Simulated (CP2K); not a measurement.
# C2H3Cl (SMILES C=CCl): PM3

What is the vertical singlet–triplet gap of C2H3Cl at PM3? 

Program for the calculation: CP2K 2026.2.

7 further runs of the same task are left out: 3 that didn't finish, 4 set aside as unsound or not needed.

**Experimental background.**

NIST CCCBDB quotes, for the gas: dipole moment 1.45 D.

The results are compared with them further down.

### 1 The molecule

C2H3Cl has 6 atoms, charge 0, and is taken as a singlet. SMILES: `C=CCl`. The shape is that of a PBE0-D4/def2-TZVP optimisation.

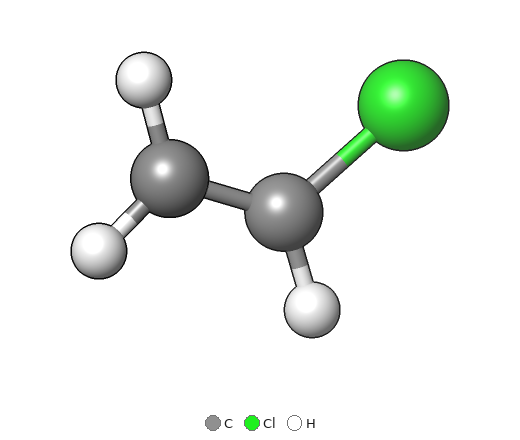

Viewed from a chosen angle; carbon grey, chlorine green, hydrogen white.

### 2 A single-point energy at PM3

Contents of molecule.pdb:

```
HETATM    1 C    MOL A   1      -0.462   0.202  -0.539  1.00  0.00           C
HETATM    2 C    MOL A   1       0.378  -0.012   0.456  1.00  0.00           C
HETATM    3 Cl   MOL A   1       0.897  -1.580   0.940  1.00  0.00          CL
HETATM    4 H    MOL A   1      -0.883  -0.608  -1.121  1.00  0.00           H
HETATM    5 H    MOL A   1      -0.745   1.218  -0.788  1.00  0.00           H
HETATM    6 H    MOL A   1       0.814   0.779   1.053  1.00  0.00           H
END
```

Contents of job.inp:

```
&GLOBAL
   PROJECT_NAME job
   RUN_TYPE ENERGY
   PRINT_LEVEL MEDIUM
&END
&FORCE_EVAL
   METHOD QS
   &DFT
      CHARGE 0
      MULTIPLICITY 1
      &QS
         METHOD PM3
         EPS_DEFAULT 1.0E-10
         &SE
            &COULOMB
               CUTOFF [angstrom] 50
               RC_RANGE [angstrom] 0
            &END
            &EXCHANGE
               CUTOFF [angstrom] 50
               RC_RANGE [angstrom] 0
            &END
         &END
      &END
      &POISSON
         PERIODIC NONE
         POISSON_SOLVER ANALYTIC
      &END
      &SCF
         SCF_GUESS ATOMIC
         EPS_SCF 1.0E-07
         MAX_SCF 100
         ADDED_MOS 8
         &DIAGONALIZATION
            ALGORITHM STANDARD
         &END
         &MIXING
            METHOD DIRECT_P_MIXING
            ALPHA 0.4
         &END
      &END
      &PRINT
         &MOMENTS
            PERIODIC F
            REFERENCE COM
            MAX_MOMENT 1
         &END
         &MO ON
            ENERGIES T
            OCCUPATION_NUMBERS T
            NDIGITS 6
            &EACH
               QS_SCF 0
            &END
            ADD_LAST NUMERIC
         &END
         &HIRSHFELD OFF
         &END
      &END
   &END
   &SUBSYS
      &CELL
         ABC [angstrom] 13.8 14.8 14.2
         PERIODIC NONE
      &END
      &TOPOLOGY
         COORD_FILE_NAME molecule.pdb
         COORD_FILE_FORMAT PDB
         CONN_FILE_FORMAT OFF
         &CENTER_COORDINATES
         &END
      &END
   &END
&END
```

Run with:

```
$ OMP_NUM_THREADS=1 cp2k.psmp -i job.inp -o job.out
```

The program printed:

```text
CP2K| version string:                                       CP2K version 2026.2
[...]
 GLOBAL| Method name                                                        CP2K
[...]
 GLOBAL| Run type                                                         ENERGY
[...]
 *** WARNING in qs_environment.F:2210 :: More added MOs requested than     ***
 *** available. The full set of unoccupied MOs will be used. Use           ***
 *** 'ADDED_MOS -1' to always use all available MOs and to get rid of this ***
[...]
                             - Atoms:                                          6
[...]
                             - Spherical basis functions:                     15
[...]
 Number of electrons:                                                         18
[...]
     1 P_Mix/Diag. 0.40E+00    0.0     0.79775146       -17.9956856762 -1.80E+01
[...]
    18 DIIS/Diag.  0.81E-07    0.0     0.00000010       -22.0231035439 -6.04E-14
  *** SCF run converged in    18 steps ***
  Core-core repulsion energy [eV]:                            785.68321009779220
  Core Hamiltonian energy [eV]:                              -893.97279960835101
  Two-electron integral energy [eV]:                         -981.97906946870489
  Electronic energy [eV]:                                   -1384.96233434270357
  Total energy [eV]:                                         -599.27912424491126
  Atomic reference energy [eV]:                               599.73092179519210
  Heat of formation [kcal/mol]:                                10.41869984405756
[...]
 SE_DIPOLE| Moment [Debye]          0.34785855      -0.87204895       0.34159390
 SE_DIPOLE| Derivative [a.u.]       0.00000000       0.00000000       0.00000000
 ENERGY| Total FORCE_EVAL ( QS ) energy [hartree]            -22.023103543869244
[...]
```

Run time: 0.22 s. Hardware: 1 thread of Arm Neoverse V2, shared host.

### 3 The triplet at the same level

molecule.pdb is that of step 2.

Contents of mol.inp:

```
&GLOBAL
  PROJECT_NAME mol
  RUN_TYPE ENERGY
  PRINT_LEVEL MEDIUM
&END GLOBAL

&FORCE_EVAL
  METHOD Quickstep
  &DFT
    CHARGE 0
    MULTIPLICITY 3
    LSD T
    &QS
      METHOD PM3
      EPS_DEFAULT 1.0E-10
      &SE
        &COULOMB
          CUTOFF [angstrom] 50
          RC_RANGE [angstrom] 0
        &END COULOMB
        &EXCHANGE
          CUTOFF [angstrom] 50
          RC_RANGE [angstrom] 0
        &END EXCHANGE
      &END SE
    &END QS
    &POISSON
      PERIODIC NONE
      POISSON_SOLVER ANALYTIC
    &END POISSON
    # SCF settings
    &SCF
      SCF_GUESS ATOMIC
      EPS_SCF 1.0E-07
      MAX_SCF 40
      &OT ON
        MINIMIZER CG
        PRECONDITIONER FULL_SINGLE_INVERSE
      &END OT
      &OUTER_SCF
        EPS_SCF 1.0E-07
        MAX_SCF 10
      &END OUTER_SCF
    &END SCF
    &PRINT
      &MOMENTS
        PERIODIC F
        REFERENCE COM
        MAX_MOMENT 1
      &END MOMENTS
      &MO_CUBES
        NLUMO 3
        NHOMO -1
        WRITE_CUBE F
      &END MO_CUBES
      &HIRSHFELD OFF
      &END HIRSHFELD
    &END PRINT
  &END DFT
  # structure
  &SUBSYS
    # box in angstrom
    &CELL
      ABC [angstrom] 13.8 14.8 14.2
      PERIODIC NONE
    &END CELL
    &TOPOLOGY
      COORD_FILE_NAME molecule.pdb
      COORD_FILE_FORMAT PDB
      CONN_FILE_FORMAT OFF
      &CENTER_COORDINATES
      &END CENTER_COORDINATES
    &END TOPOLOGY
  &END SUBSYS
&END FORCE_EVAL
```

Run with:

```
$ OMP_NUM_THREADS=1 cp2k.psmp -i mol.inp -o mol.out
```

The program printed:

```text
CP2K| version string:                                       CP2K version 2026.2
[...]
 GLOBAL| Method name                                                        CP2K
[...]
 GLOBAL| Run type                                                         ENERGY
[...]
                             - Atoms:                                          6
[...]
                             - Spherical basis functions:                     15
[...]
 Number of electrons:                                                         10
[...]
     1 OT CG       0.80E-01    0.0     0.23390109       -19.2719192139 -1.93E+01
[...]
    24 OT CG       0.39E+00    0.0     0.00000007       -21.9304876117 -6.29E-13
  *** SCF run converged in    24 steps ***
  Core-core repulsion energy [eV]:                            785.68321009779220
  Core Hamiltonian energy [eV]:                              -889.10209716812415
  Two-electron integral energy [eV]:                         -986.68005898675699
  Electronic energy [eV]:                                   -1382.44212666150270
  Total energy [eV]:                                         -596.75891656371050
  Atomic reference energy [eV]:                               599.73092179519210
  Heat of formation [kcal/mol]:                                68.53607422733586
[...]
 SE_DIPOLE| Moment [Debye]          0.05351276      -0.25125691       0.04366115
 SE_DIPOLE| Derivative [a.u.]       0.00000000       0.00000000       0.00000000
 *** WARNING in qs_scf_post_se.F:140 :: Printing of MO cube files not ***
 *** implemented for Semi-Empirical method.                           ***
 ENERGY| Total FORCE_EVAL ( QS ) energy [hartree]            -21.930487611710632
[...]
```

It took 1.1 s on 1 thread of Arm Neoverse V2, shared host.

### 4 Outcome

Level: PM3.

| quantity | value |
| --- | --- |
| singlet: total energy | -22.02310 Eh |
| singlet: dipole moment | 1.00 D |
| singlet: HOMO energy | -9.93 eV |
| singlet: LUMO energy | 0.72 eV |
| singlet: HOMO–LUMO gap | 10.64 eV |
| singlet: heat of formation | 10.4 kcal/mol |
| triplet: total energy | -21.93049 Eh |
| triplet: dipole moment | 0.26 D |
| triplet: heat of formation | 68.5 kcal/mol |
| vertical energy of the triplet above the singlet | 2.520 eV |

**Reading.** At this shape the triplet lies 2.52 eV (243 kJ/mol) above the singlet. The measured dipole moment is 1.45 D (NIST CCCBDB); the computed value is 0.45 D (31 %) too low.
